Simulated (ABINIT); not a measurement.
# SrCl2: phonon calculation (part 1 of 3)

SrCl2 (3 atoms in the cell), computed with Kohn-Sham DFT of a periodic cell, PBE, PseudoDojo NC SR PBE v0.4.1 standard, no spin polarisation (ABINIT 10.8.3).

The structure derives from an entry of the Crystallography Open Database.

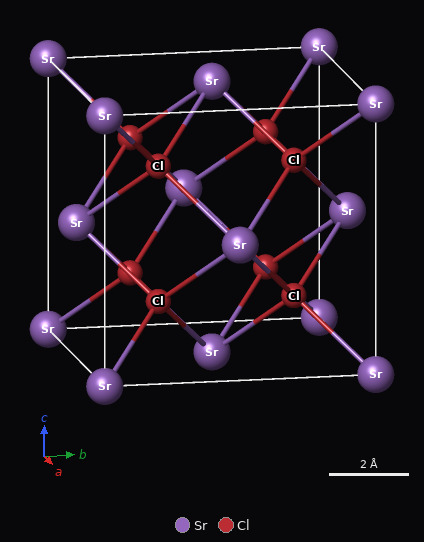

The structure as given in the input (ball-and-stick view of the cell 4 times as large as that of the calculation, set on its symmetry axes, seen slightly off an axis). An atom can appear more than once, as a periodic image. Near neighbours in the periodic cell (some may lie outside the picture): Sr has 8 Cl at 3.05 Å; Cl has 4 Sr at 3.05 Å.

## Input
```
# Datasets
ndtset 3

# Pseudopotentials
pp_dirpath "./"
pseudos "Sr.upf, Cl.upf"

# Structure
acell 3*1.0
rprim
     0.0000000000     6.6516142749     6.6516142749
     6.6516142749     0.0000000000     6.6516142749
     6.6516142749     6.6516142749     0.0000000000
ntypat 2
znucl 38 17
natom 3
typat 1 2 2
chkprim 0
chksymtnons 0
tolsym 1.0e-6
xred
            0.0            0.0            0.0
            3/4            3/4            3/4
            1/4            1/4            1/4

# Plane-wave basis
ecut 34.0
ecutsm 0.5

# k points
ngkpt 4 4 4
nshiftk 4
shiftk
     0.5000000000     0.5000000000     0.5000000000
     0.5000000000     0.0000000000     0.0000000000
     0.0000000000     0.5000000000     0.0000000000
     0.0000000000     0.0000000000     0.5000000000

# Exchange and correlation
ixc 11

# Bands and occupations
nband 12
occopt 1

# SCF cycle
nstep 80
diemac 6.0

# Output
prteig 0
prtebands 0
prtwf 0
prtden 0
prtpot 0

# Dataset 1: ground state
kptopt1 1
tolvrs1 1.0e-15
prtwf1 1

# Dataset 2: derivatives of the wave functions by k
iscf2 -3
rfelfd2 2
rfdir2 1 1 1
getwfk2 1
kptopt2 2
nqpt2 1
qpt2 0.0 0.0 0.0
tolwfr2 1.0e-18
prtwf2 1

# Dataset 3: response at q = 0 to electric field, atomic displacements
rfelfd3 3
rfphon3 1
rfatpol3 1 3
rfdir3 1 1 1
getwfk3 1
getddk3 2
kptopt3 2
nqpt3 1
qpt3 0.0 0.0 0.0
tolvrs3 1.0e-8
```

## File mrgddb.in
```
merged_DDB
SrCl2
2
runo_DS1_DDB
runo_DS3_DDB
```

## File anaddb.abi
```
ddb_filepath "merged_DDB"
output_file "anaddb.abo"
outdata_prefix "ana"
asr 1
chneut 1
dipdip 1
dieflag 1
enunit 0
nfreq 1
frmin 0.0
frmax 0.0
eivec 1
nph1l 1
qph1l 0.0 0.0 0.0 1.0
nph2l 3
qph2l
  1.0 0.0 0.0 0.0
  0.0 1.0 0.0 0.0
  0.0 0.0 1.0 0.0
```

Run on 4 threads of AMD EPYC (Zen 3), 32 GiB of memory available, shared host.

Run as:
```bash
mpirun --bind-to none -np 4 abinit run.abi > log 2>&1
mrgddb < mrgddb.in > mrgddb.log 2>&1
anaddb anaddb.abi > anaddb.log 2>&1
```

## Output
```
.Version 10.8.3 of ABINIT
 DATASET    1 : space group Fm -3 m (#225); Bravais cF (face-center cubic)
================================================================================
 Values of the parameters that define the memory need for DATASET  1.
     intxc =       0    ionmov =       0      iscf =       7    lmnmax =       6
     lnmax =       6     mgfft =      50  mpssoang =       3    mqgrid =    3001
     natom =       3  nloc_mem =       1    nspden =       1   nspinor =       1
    nsppol =       1      nsym =      48    n1xccc =    2501    ntypat =       2
    occopt =       1   xclevel =       2
       mpw =        5612          nfft =      125000          nkpt =          10
================================================================================
================================================================================

 DATASET    2 : space group Fm -3 m (#225); Bravais cF (face-center cubic)
================================================================================
 Values of the parameters that define the memory need for DATASET  2 (RF).
     intxc =       0      iscf =      -3    lmnmax =       6     lnmax =       6
     mgfft =      50  mpssoang =       3    mqgrid =    3001     natom =       3
  nloc_mem =       1    nspden =       1   nspinor =       1    nsppol =       1
      nsym =      48    n1xccc =    2501    ntypat =       2    occopt =       1
   xclevel =       2
      nfft =      125000          nkpt =         128
================================================================================
================================================================================

 DATASET    3 : space group Fm -3 m (#225); Bravais cF (face-center cubic)
================================================================================
 Values of the parameters that define the memory need for DATASET  3 (RF).
     intxc =       0      iscf =       7    lmnmax =       6     lnmax =       6
     mgfft =      50  mpssoang =       3    mqgrid =    3001     natom =       3
  nloc_mem =       1    nspden =       1   nspinor =       1    nsppol =       1
      nsym =      48    n1xccc =    2501    ntypat =       2    occopt =       1
   xclevel =       2
      nfft =      125000          nkpt =         128
================================================================================
================================================================================

--------------------------------------------------------------------------------
------------- Echo of variables that govern the present computation ------------
--------------------------------------------------------------------------------
 -outvars: echo values of preprocessed input variables --------
            acell      1.0000000000E+00  1.0000000000E+00  1.0000000000E+00 Bohr
              amu      8.76200000E+01  3.54527000E+01
          chkprim           0
      chksymtnons           0
           diemac      6.00000000E+00
             ecut      3.40000000E+01 Hartree
           ecutsm      5.00000000E-01 Hartree
           getddk1          0
           getddk2          0
           getddk3          2
           getwfk1          0
           getwfk2          1
           getwfk3          1
             iscf1          7
             iscf2         -3
             iscf3          7
              ixc          11
           jdtset        1    2    3
                       outvar_i_n : Printing only first  50 k-points.
           kptopt1          1
           kptopt2          2
           kptopt3          2
         kptrlatt        4   -4    4     -4    4    4     -4   -4    4
          kptrlen      5.32129142E+01
            natom           3
            nband1         12
            nband2         12
            nband3         12
           ndtset           3
            ngfft          50      50      50
             nkpt1         10
             nkpt2        128
             nkpt3        128
             nqpt1          0
             nqpt2          1
             nqpt3          1
            nstep          80
             nsym          48
           ntypat           2
        optdriver1          0
        optdriver2          1
        optdriver3          1
           prtden           0
        prtebands           0
           prteig           0
            prtwf1          1
            prtwf2          1
            prtwf3          0
           rfelfd1          0
           rfelfd2          2
           rfelfd3          3
           rfphon1          0
           rfphon2          0
           rfphon3          1
            rprim      0.0000000000E+00  6.6516142749E+00  6.6516142749E+00
                       6.6516142749E+00  0.0000000000E+00  6.6516142749E+00
                       6.6516142749E+00  6.6516142749E+00  0.0000000000E+00
           shiftk      5.00000000E-01  5.00000000E-01  5.00000000E-01
          spgroup         225
           tolsym      1.00000000E-06
           tolvrs1     1.00000000E-15
           tolvrs2     0.00000000E+00
           tolvrs3     1.00000000E-08
           tolwfr1     0.00000000E+00
           tolwfr2     1.00000000E-18
           tolwfr3     0.00000000E+00
            typat      1  2  2
                       outvars : Printing only first  50 k-points.
           xangst      0.0000000000E+00  0.0000000000E+00  0.0000000000E+00
                       5.2798240314E+00  5.2798240314E+00  5.2798240314E+00
                       1.7599413438E+00  1.7599413438E+00  1.7599413438E+00
            xcart      0.0000000000E+00  0.0000000000E+00  0.0000000000E+00
                       9.9774214124E+00  9.9774214124E+00  9.9774214124E+00
                       3.3258071375E+00  3.3258071375E+00  3.3258071375E+00
             xred      0.0000000000E+00  0.0000000000E+00  0.0000000000E+00
                       7.5000000000E-01  7.5000000000E-01  7.5000000000E-01
                       2.5000000000E-01  2.5000000000E-01  2.5000000000E-01
            znucl       38.00000   17.00000

================================================================================

 chkinp: Checking input parameters for consistency, jdtset=   1.

 chkinp: Checking input parameters for consistency, jdtset=   2.

 chkinp: Checking input parameters for consistency, jdtset=   3.

================================================================================
== DATASET  1 ==================================================================

--- !DatasetInfo
iteration_state: {dtset: 1, }
dimensions: {natom: 3, nkpt: 10, mband: 12, nsppol: 1, nspinor: 1, nspden: 1, mpw: 5612, }
cutoff_energies: {ecut:  34.0, pawecutdg:  -1.0, }
electrons: {nelect:   2.40000000E+01, charge:   0.00000000E+00, occopt:   1.00000000E+00, tsmear:   1.00000000E-02, }
meta: {optdriver: 0, ionmov: 0, optcell: 0, iscf: 7, paral_kgb: 0, }
...

 Exchange-correlation functional for the present dataset will be:
  GGA: Perdew-Burke-Ernzerhof functional - ixc=11
  J.P.Perdew, K.Burke, M.Ernzerhof, PRL 77, 3865 (1996)

 Real(R)+Recip(G) space primitive vectors, cartesian coordinates (Bohr,Bohr^-1):
 R(1)=  0.0000000  6.6516143  6.6516143  G(1)= -0.0751697  0.0751697  0.0751697
 R(2)=  6.6516143  0.0000000  6.6516143  G(2)=  0.0751697 -0.0751697  0.0751697
 R(3)=  6.6516143  6.6516143  0.0000000  G(3)=  0.0751697  0.0751697 -0.0751697
 Unit cell volume ucvol=  5.8858768E+02 bohr^3
 Angles (23,13,12)=  6.00000000E+01  6.00000000E+01  6.00000000E+01 degrees

 getcut: wavevector=  0.0000  0.0000  0.0000  ngfft=  50  50  50
         ecut(hartree)=     34.000   => boxcut(ratio)=   2.02580

--- Pseudopotential description ------------------------------------------------
- pspini: atom type   1  psp file is ./Sr.upf
  38.00000  10.00000  171031                  znucl, zion, pspdat
12 -101130 2 -1 1834                          pspcod,pspxc,lmax,lloc,mmax
     nproj     2     2     2

- pspini: atom type   2  psp file is ./Cl.upf
  17.00000   7.00000  171031                  znucl, zion, pspdat
12 -101130 2 -1 1028                          pspcod,pspxc,lmax,lloc,mmax
     nproj     2     2     2

   7.46341878E+02                                ecore*ucvol(ha*bohr**3)
--------------------------------------------------------------------------------

================================================================================

--- !BeginCycle
iteration_state: {dtset: 1, }
solver: {iscf: 7, nstep: 80, nline: 4, wfoptalg: 0, }
tolerances: {tolvrs: 1.00E-15, }
...

     iter   Etot(hartree)      deltaE(h)  residm     vres2
 ETOT  1  -67.275180489129    -6.728E+01 4.703E-02 1.217E+02
 ETOT  2  -67.303074357014    -2.789E-02 1.485E-06 2.714E+01
 ETOT  3  -67.307099339571    -4.025E-03 2.994E-05 7.492E-01
 ETOT  4  -67.307129244533    -2.990E-05 1.155E-06 4.027E-02
 ETOT  5  -67.307129921373    -6.768E-07 1.427E-09 3.843E-03
 ETOT  6  -67.307130040938    -1.196E-07 2.974E-10 5.558E-05
 ETOT  7  -67.307130043192    -2.254E-09 1.003E-11 8.117E-07
 ETOT  8  -67.307130043245    -5.321E-11 1.719E-12 8.369E-09
 ETOT  9  -67.307130043246    -9.095E-13 1.638E-14 8.036E-11
 ETOT 10  -67.307130043242     3.268E-12 8.554E-18 2.276E-12
 ETOT 11  -67.307130043246    -3.610E-12 2.810E-19 4.916E-14
 ETOT 12  -67.307130043247    -9.095E-13 1.489E-19 9.430E-16

 At SCF step   12       vres2   =  9.43E-16 < tolvrs=  1.00E-15 =>converged.

 Cartesian components of stress tensor (hartree/bohr^3)
  sigma(1 1)= -3.40470578E-08  sigma(3 2)=  0.00000000E+00
  sigma(2 2)= -3.40470578E-08  sigma(3 1)=  0.00000000E+00
  sigma(3 3)= -3.40470578E-08  sigma(2 1)=  0.00000000E+00

--- !ResultsGS
iteration_state: {dtset: 1, }
comment   : Summary of ground state results
lattice_vectors:
- [  0.0000000,   6.6516143,   6.6516143, ]
- [  6.6516143,   0.0000000,   6.6516143, ]
- [  6.6516143,   6.6516143,   0.0000000, ]
lattice_lengths: [   9.40680,    9.40680,    9.40680, ]
lattice_angles: [ 60.000,  60.000,  60.000, ] # degrees, (23, 13, 12)
lattice_volume:   5.8858768E+02
convergence: {deltae: -9.095E-13, res2:  9.430E-16, residm:  1.489E-19, diffor: null, }
etotal    :  -6.73071300E+01
entropy   :   0.00000000E+00
fermie    :   4.88646928E-02
cartesian_stress_tensor: # hartree/bohr^3
- [ -3.40470578E-08,   0.00000000E+00,   0.00000000E+00, ]
- [  0.00000000E+00,  -3.40470578E-08,   0.00000000E+00, ]
- [  0.00000000E+00,   0.00000000E+00,  -3.40470578E-08, ]
pressure_GPa:   1.0017E-03
xred      :
- [  0.0000E+00,   0.0000E+00,   0.0000E+00, Sr]
- [  7.5000E-01,   7.5000E-01,   7.5000E-01, Cl]
- [  2.5000E-01,   2.5000E-01,   2.5000E-01, Cl]
cartesian_forces: # hartree/bohr
- [ -8.09621578E-29,  -2.69873859E-29,   1.34936930E-28, ]
- [  0.00000000E+00,   5.39747719E-29,  -1.07949544E-28, ]
- [  8.09621578E-29,  -2.69873859E-29,  -2.69873859E-29, ]
force_length_stats: {min:   8.95070332E-29, max:   1.59659528E-28, mean:   1.23285940E-28, }
...

 Integrated electronic density in atomic spheres:
 ------------------------------------------------
 Atom  Sphere_radius  Integrated_density
    1        2.00000          6.71277109
    2        2.00000          5.10204142
    3        2.00000          5.10204142
================================================================================

 ----iterations are completed or convergence reached----
```
